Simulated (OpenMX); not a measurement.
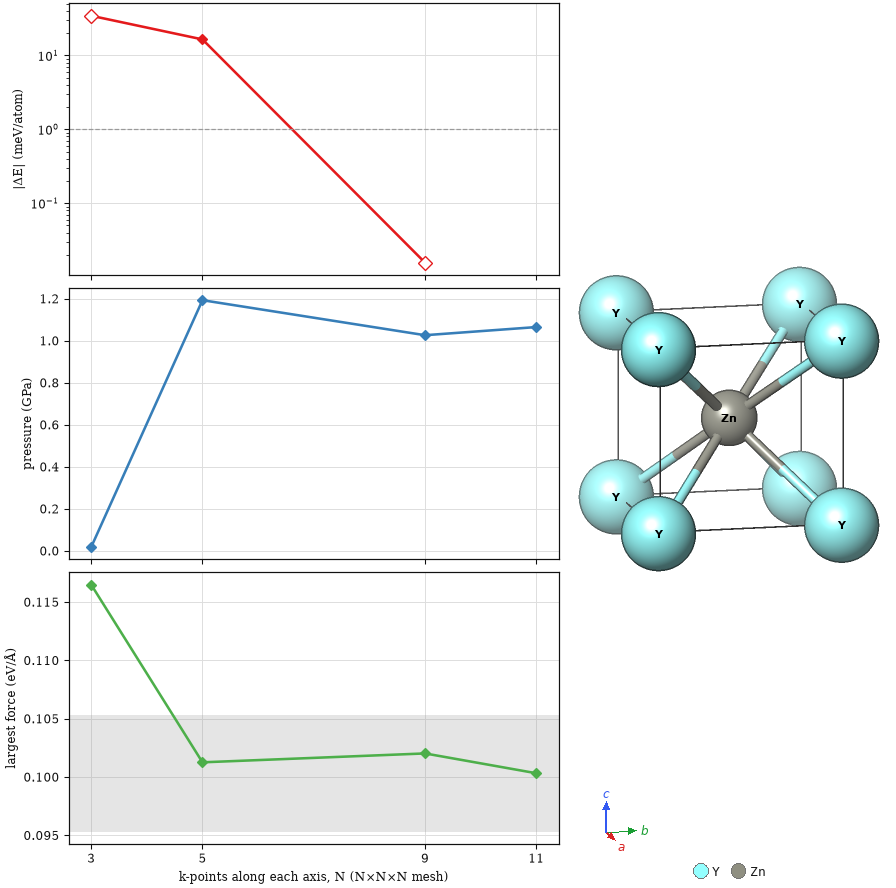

Beside the plot: the structure.

Scan of the k-point mesh.
YZn (P1, 2 atoms in the cell); Kohn-Sham DFT of a periodic cell, PBE, OpenMX 2013 PBE set in OpenMX; Fermi–Dirac smearing of 0.05 eV.
ΔE is the free energy less its value at the densest setting, 11×11×11.
Dashed lines or grey bands mark the tolerance: 1 meV/atom and 0.005 eV/Å.
On logarithmic panels, open markers lie below the reference value and filled ones above.
The atoms sit off their equilibrium sites.

### From which setting is the free energy converged to 1 meV/atom?

The free energy is within 1 meV/atom of the densest setting's value from 9×9×9 on. That rests on a single mesh and may be a chance crossing. It is off by 35 meV/atom at 3×3×3 and 17 meV/atom at 5×5×5 (on both sides of it). The system is metallic at this level, and the Fermi surface makes the k-point sum converge slowly and unevenly.

### How does the pressure behave (tolerance 0.1 GPa)?

The pressure is within 0.1 GPa of the densest setting's value from 9×9×9 on. It is 0.02 GPa at 3×3×3, 1.19 GPa at 5×5×5 and 1.06 GPa at 11×11×11.

### And the largest force, to 0.005 eV/Å?

The largest force is within 0.005 eV/Å of the densest setting's value from 5×5×5 on. It is 0.116 eV/Å at 3×3×3 and 0.100 eV/Å at 11×11×11.

Timing: 4 timed runs behind this (PBE single point; inputs of 2 atoms) needed 81 s to 2.1 min of wall time each, on one thread of Arm Neoverse V1 or Arm Neoverse V2. Launch command: `openmx YZn.dat -nt 1 > YZn.std`. The hosts were shared with other jobs.
